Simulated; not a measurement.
# CH2 (singlet): the correlation ladder, cc-pVDZ

How much of the correlation energy of CH2 (singlet) does each wave-function method recover here?

Computed with an electronic-structure code, Gaussian basis. Level: cc-pVDZ, core rule «outside noble gas», up to 1 orbitals frozen.

Plan: UHF; CCSD(T) on RHF; CCSD(T) on UHF; BCCD(T) on RHF; CISD; CCSDT(Q) on RHF; CCSDT(Q) on UHF; CISDTQ; CCSDTQ on RHF; CCSDTQ on UHF; CASSCF and MRCISD+Q, 6 electrons in 6 orbitals; CASSCF and NEVPT2, 6 electrons in 6 orbitals; Full CI.

40 further runs of the same task are left out: 40 set aside as unsound or not needed.

### Step 1. The system

The geometry is an MP2(full)/6-31G* stationary point (not a proven minimum).

3 atoms, charge 0, spin multiplicity 1.

Atoms are counted from 1 here; the program's logs count them from 0.

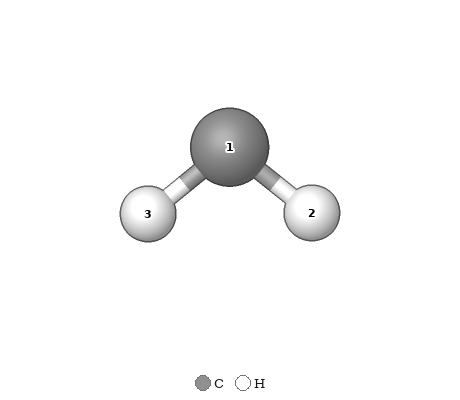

The geometry (carbon grey, hydrogen white); atoms are numbered from 1 in the order of the file.

Geometry (Å):

```mol
CH2
  3D, bonds by distance, orders not assigned

  3  2  0  0  0  0  0  0  0  0999 V2000
    0.0000    0.0000    0.1002 C   0  0
    0.0000    0.8622   -0.5971 H   0  0
    0.0000   -0.8622   -0.5971 H   0  0
  1  2  8  0
  1  3  8  0
M  END
```

In the tables R marks a restricted determinant and U an unrestricted one; 'valence' is the active space of 6 electrons in 6 orbitals; energies count from the table's Hartree-Fock row.

### Step 2. UHF

in.yaml reads:

```yaml
crystal:
  periodic: [false, false, false]
  atoms:
    - {symbol: C, position_ang: [0.000000, 0.000000, 0.100225]}
    - {symbol: H, position_ang: [0.000000, 0.862232, -0.597147]}
    - {symbol: H, position_ang: [0.000000, -0.862232, -0.597147]}
basis:
  gaussian: {orbitals: cc-pVDZ}
magnetization: {spin_polarized: true, initial_magnetization: 0}
hamiltonian: {xc: hf}
output: {orbitals: {seedname: orbitals}}
```

Started as:

```sh
> dft run in.yaml --threads 1 --pin off --events-out ev --progress --plain --max-ram 3498MiB --backend cpu
```

What it wrote:

```text
Functional definition: HF
  name "HF"
  cite "Fock, Z. Phys. 61, 126 (1930) doi:10.1007/BF01340294"
  parent pbe
  exchange = exact_x
  correlation = 0
221 factors; integrals over basis functions are off by at most 5.6e-4 eV
mean field evaluation 1: about -1057.6912 eV, gradient 6.4e0 eV
mean field evaluation 2: about -1057.6908 eV, gradient 6.4e0 eV
mean field evaluation 4: about -1058.0059 eV, gradient 3.4e-1 eV
mean field evaluation 8: about -1058.0082 eV, gradient 1.8e-5 eV
mean field evaluation 16: about -1058.5121 eV, gradient 2.2e-5 eV
mean field evaluation 32: about -1058.4820 eV, gradient 7.7e-1 eV
mean field -1058.51205832 eV, -38.8996006580 hartree, gradient 2.2e-5 eV, S^2 0.714391; 5 other end points of the search recorded, 0 dependent functions left out
reference -1058.51205832 eV, -38.8996006580 hartree; 4, 4 occupied and 20, 20 virtual orbitals, 221 factors
Total energy: -1058.51205832 eV, -38.8996006580 hartree
```

Run time: 0.12 s. Hardware: 1 thread of AMD EPYC 7R13, shared host.

From the report: ⟨S²⟩ of the determinant 0.714 (pure singlet: 0.00). The determinant is far from a pure spin state, so its energy mixes those of several spin states (harmless only where they are near-degenerate, as at dissociation).

The unrestricted solution breaks the spin symmetry, so the restricted determinant is unstable here.

### Step 3. CCSD(T) on RHF

Edit in.yaml of step 2 so:

```diff
@@ -8,4 +8,3 @@
   gaussian: {orbitals: cc-pVDZ}
-magnetization: {spin_polarized: true, initial_magnetization: 0}
-hamiltonian: {xc: hf}
-output: {orbitals: {seedname: orbitals}}
+magnetization: {spin_polarized: false}
+correlation: {method: ccsd_t, electrons: outside_noble_gas}
```

The command is unchanged.

What it wrote (excerpt; [...] marks lines left out):

```text
Functional definition: HF
  name "HF"
  cite "Fock, Z. Phys. 61, 126 (1930) doi:10.1007/BF01340294"
  parent pbe
[...]
221 factors; integrals over basis functions are off by at most 5.6e-4 eV
[...]
mean field -1058.00823425 eV, -38.8810854650 hartree, gradient 3.8e-6 eV, S^2 0.000000; 0 other end points of the search recorded, 0 dependent functions left out; unrestricted orbitals would lower it
[...]
1 core orbitals not correlated: weight in the atoms' cores, before any rotation towards them, 1.000 or more for the frozen orbitals, at most 0.000 for the correlated occupied ones
reference -1058.00823425 eV, -38.8810854650 hartree; 3, 3 occupied and 20, 20 virtual orbitals, 221 factors
second order -2.99750053 eV of doubles, -0.00000000 eV of singles
cycle   1  -3.51094267 eV  change   -5.1e-1 eV  update   5.1e-2
[...]
cycle  10  -3.75907366 eV  change    3.5e-6 eV  update   2.8e-6
perturbative correction -0.07881431 eV, -0.0028963725 hartree
Total energy: -1061.84612222 eV, -39.0221252465 hartree
```

Run time: 0.18 s. Hardware: 1 thread of AMD EPYC 7R13, shared host.

From the report: correlation -3.8379 eV; T1 0.009; largest double amplitude 0.14.

### Step 4. CCSD(T) on UHF

Edit in.yaml of step 3 so:

```diff
@@ -8,3 +8,3 @@
   gaussian: {orbitals: cc-pVDZ}
-magnetization: {spin_polarized: false}
+magnetization: {spin_polarized: true, initial_magnetization: 0}
 correlation: {method: ccsd_t, electrons: outside_noble_gas}
```

Same command.

What it wrote (excerpt; [...] marks lines left out):

```text
Functional definition: HF
  name "HF"
  cite "Fock, Z. Phys. 61, 126 (1930) doi:10.1007/BF01340294"
  parent pbe
[...]
221 factors; integrals over basis functions are off by at most 5.6e-4 eV
[...]
mean field -1058.51205832 eV, -38.8996006580 hartree, gradient 5.2e-6 eV, S^2 0.714391; 8 other end points of the search recorded, 0 dependent functions left out
determinant -1058.51205832 eV, -38.8996006580 hartree, with singles and doubles -1061.82234281 eV, -39.0212513692 hartree
determinant -1057.67423392 eV, -38.8688111791 hartree, with singles and doubles -1061.34979828 eV, -39.0038856781 hartree
determinant -1058.51205832 eV, -38.8996006580 hartree, with singles and doubles -1061.82320887 eV, -39.0212831962 hartree
determinant -1057.67423392 eV, -38.8688111791 hartree, with singles and doubles -1061.37466318 eV, -39.0047994463 hartree
determinant -1058.00823425 eV, -38.8810854650 hartree, with singles and doubles -1061.76650465 eV, -39.0191993548 hartree
1 core orbitals not correlated: weight in the atoms' cores, before any rotation towards them, 1.000 or more for the frozen orbitals, at most 0.000 for the correlated occupied ones
reference -1058.51205832 eV, -38.8996006580 hartree; 3, 3 occupied and 20, 20 virtual orbitals, 221 factors
second order -2.67795139 eV of doubles, -0.00000000 eV of singles
cycle   1  -3.31114913 eV  change    1.4e-6 eV  update   3.4e-6
perturbative correction -0.05750527 eV, -0.0021132798 hartree
Total energy: -1061.88071273 eV, -39.0233964241 hartree
```

Wall time 1 s (1 thread of AMD EPYC 7R13, shared host).

From the report: ⟨S²⟩ of the determinant 0.714 (pure singlet: 0.00); correlation -3.3687 eV; T1 0.026; largest double amplitude 0.04. The determinant is far from a pure spin state, so its energy mixes those of several spin states (harmless only where they are near-degenerate, as at dissociation).

### Step 5. BCCD(T) on RHF

Edit in.yaml of step 4 so:

```diff
@@ -8,3 +8,3 @@
   gaussian: {orbitals: cc-pVDZ}
-magnetization: {spin_polarized: true, initial_magnetization: 0}
-correlation: {method: ccsd_t, electrons: outside_noble_gas}
+magnetization: {spin_polarized: false}
+correlation: {method: bccd_t, electrons: outside_noble_gas}
```

Launched as before.

What it wrote (excerpt; [...] marks lines left out):

```text
Functional definition: HF
  name "HF"
  cite "Fock, Z. Phys. 61, 126 (1930) doi:10.1007/BF01340294"
  parent pbe
[...]
221 factors; integrals over basis functions are off by at most 5.6e-4 eV
[...]
mean field -1058.00823425 eV, -38.8810854650 hartree, gradient 3.8e-6 eV, S^2 0.000000; 0 other end points of the search recorded, 0 dependent functions left out; unrestricted orbitals would lower it
[...]
1 core orbitals not correlated: weight in the atoms' cores, before any rotation towards them, 1.000 or more for the frozen orbitals, at most 0.000 for the correlated occupied ones
reference -1058.00823425 eV, -38.8810854650 hartree; 3, 3 occupied and 20, 20 virtual orbitals, 221 factors
second order -2.99750053 eV of doubles, -0.00000000 eV of singles
cycle   1  -3.51455085 eV  change   -5.2e-1 eV  update   5.1e-2
[...]
cycle  10  -3.75782784 eV  change    6.6e-7 eV  update   2.7e-6
perturbative correction -0.08001734 eV, -0.0029405828 hartree
Total energy: -1061.84607942 eV, -39.0221236737 hartree
```

It took 0.4 s on 1 thread of AMD EPYC 7R13, shared host.

From the report: correlation -3.8378 eV; largest double amplitude 0.14.

### Step 6. CISD

Edit in.yaml of step 5 so:

```diff
@@ -8,3 +8,2 @@
   gaussian: {orbitals: cc-pVDZ}
-magnetization: {spin_polarized: false}
-correlation: {method: bccd_t, electrons: outside_noble_gas}
+correlation: {active_space: {ras: {orbitals: [3, 0, 20], electrons: 6, max_holes: 2, max_particles: 2}, fixed_orbitals: true}}
```

Launched as before.

What it wrote:

```text
Functional definition: HF
  name "HF"
  cite "Fock, Z. Phys. 61, 126 (1930) doi:10.1007/BF01340294"
  parent pbe
  exchange = exact_x
  correlation = 0
221 factors; integrals over basis functions are off by at most 5.6e-4 eV
mean field evaluation 1: about -1057.6912 eV, gradient 9.0e0 eV
mean field evaluation 2: about -1057.6908 eV, gradient 9.0e0 eV
mean field evaluation 4: about -1058.0059 eV, gradient 4.8e-1 eV
mean field evaluation 8: about -1058.0082 eV, gradient 7.9e-7 eV
mean field -1058.00823425 eV, -38.8810854650 hartree, gradient 3.8e-6 eV, S^2 0.000000; 0 other end points of the search recorded, 0 dependent functions left out
reference -1058.00823425 eV, -38.8810854650 hartree; 4, 4 occupied and 20, 20 virtual orbitals, 221 factors
state -1061.62231434 eV, -39.0139004584 hartree
Total energy: -1061.62231434 eV, -39.0139004584 hartree
```

Run time: 0.58 s. Hardware: 1 thread of AMD EPYC 7R13, shared host.

From the report: 1,417 determinants.

### Step 7. CCSDT(Q) on RHF

Edit in.yaml of step 6 so:

```diff
@@ -8,2 +8,3 @@
   gaussian: {orbitals: cc-pVDZ}
-correlation: {active_space: {ras: {orbitals: [3, 0, 20], electrons: 6, max_holes: 2, max_particles: 2}, fixed_orbitals: true}}
+magnetization: {spin_polarized: false}
+correlation: {method: ccsdt_q, electrons: outside_noble_gas}
```

Same command.

What it wrote (excerpt; [...] marks lines left out):

```text
Functional definition: HF
  name "HF"
  cite "Fock, Z. Phys. 61, 126 (1930) doi:10.1007/BF01340294"
  parent pbe
[...]
420 factors; integrals over basis functions are off by at most 1.1e-7 eV
[...]
mean field -1058.00823620 eV, -38.8810855366 hartree, gradient 3.9e-6 eV, S^2 0.000000; 0 other end points of the search recorded, 0 dependent functions left out; unrestricted orbitals would lower it
[...]
1 core orbitals not correlated: weight in the atoms' cores, before any rotation towards them, 1.000 or more for the frozen orbitals, at most 0.000 for the correlated occupied ones
reference -1058.00823620 eV, -38.8810855366 hartree; 3, 3 occupied and 20, 20 virtual orbitals, 420 factors
second order -2.99752561 eV of doubles, -0.00000000 eV of singles
cycle   1  -3.51095138 eV  change   -5.1e-1 eV  update   5.4e-2
[...]
cycle  14  -3.85745961 eV  change   -1.1e-9 eV  update   1.9e-7
perturbative correction -0.00417179 eV, -0.0001533104 hartree
Total energy: -1061.86986760 eV, -39.0229978731 hartree
```

It took 0.83 s on 1 thread of AMD EPYC 7R13, shared host.

From the report: correlation -3.8616 eV; T1 0.009; largest double amplitude 0.17.

### Step 8. CCSDT(Q) on UHF

Edit in.yaml of step 7 so:

```diff
@@ -8,3 +8,3 @@
   gaussian: {orbitals: cc-pVDZ}
-magnetization: {spin_polarized: false}
+magnetization: {spin_polarized: true, initial_magnetization: 0}
 correlation: {method: ccsdt_q, electrons: outside_noble_gas}
```

Launched as before.

What it wrote (excerpt; [...] marks lines left out):

```text
Functional definition: HF
  name "HF"
  cite "Fock, Z. Phys. 61, 126 (1930) doi:10.1007/BF01340294"
  parent pbe
[...]
420 factors; integrals over basis functions are off by at most 1.1e-7 eV
[...]
mean field -1058.51206396 eV, -38.8996008654 hartree, gradient 5.3e-6 eV, S^2 0.714393; 8 other end points of the search recorded, 0 dependent functions left out
determinant -1058.51206396 eV, -38.8996008654 hartree, with singles and doubles -1061.82234758 eV, -39.0212515444 hartree
determinant -1057.67424073 eV, -38.8688114295 hartree, with singles and doubles -1061.34979706 eV, -39.0038856332 hartree
determinant -1058.51206396 eV, -38.8996008654 hartree, with singles and doubles -1061.82321397 eV, -39.0212833836 hartree
determinant -1057.67424073 eV, -38.8688114295 hartree, with singles and doubles -1061.37466376 eV, -39.0047994677 hartree
determinant -1058.00823620 eV, -38.8810855366 hartree, with singles and doubles -1061.76651380 eV, -39.0191996908 hartree
1 core orbitals not correlated: weight in the atoms' cores, before any rotation towards them, 1.000 or more for the frozen orbitals, at most 0.000 for the correlated occupied ones
reference -1058.51206396 eV, -38.8996008654 hartree; 3, 3 occupied and 20, 20 virtual orbitals, 420 factors
second order -2.67796147 eV of doubles, -0.00000000 eV of singles
cycle   1  -3.13071186 eV  change   -4.5e-1 eV  update   4.5e-2
[...]
cycle  26  -3.42737898 eV  change    3.4e-8 eV  update   1.0e-7
perturbative correction -0.03051293 eV, -0.0011213294 hartree
WARN: the results are in doubt because among natural orbitals full CI differs from the method by +0.370 eV
Total energy: -1061.96995587 eV, -39.0266760493 hartree
In doubt: among natural orbitals full CI differs from the method by +0.370 eV
```

It took 8 s on 1 thread of AMD EPYC 7R13, shared host.

From the report: ⟨S²⟩ of the determinant 0.714 (pure singlet: 0.00); correlation -3.4579 eV; T1 0.184; largest double amplitude 0.88. The determinant is far from a pure spin state, so its energy mixes those of several spin states (harmless only where they are near-degenerate, as at dissociation). Mind the lines of doubt at the end of the log.

(Continued in part 2 of 2.)
